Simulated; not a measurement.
# The crystal structure of Mg₃As₂

Mg₃As₂ in the cubic space group Ia3̄, a = 12.352 Å. Cell and atoms were relaxed with PBEsol.

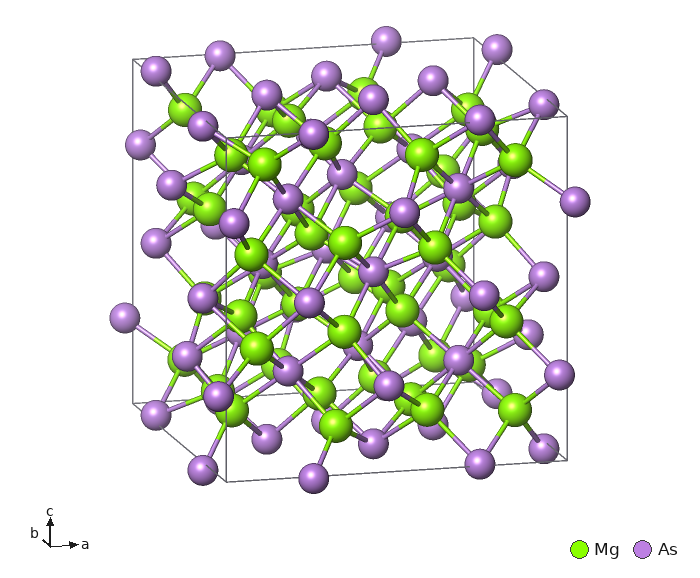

Thin lines mark the conventional cell. Atoms beyond the cell are drawn where they complete the neighbours of those inside.

Each Mg has four As neighbours, 2.60–2.71 Å away, at the corners of a distorted tetrahedron. The MgAs₄ tetrahedra share edges and corners with one another. Each As is bound to six Mg. Taken together, the bonds run through the whole crystal in three dimensions.

With 16 formula units in a cell of 1884.8 Å³ the density is 3.14 g/cm³. The run says nothing on whether this crystal structure is the stable one.

The run (cell relaxation, PBEsol, Mg3As2, 40 atoms, k-mesh 3×3×3, cutoff 420 eV) took 20 s on 8 threads of Intel Xeon 6975P-C (Granite Rapids), shared host.
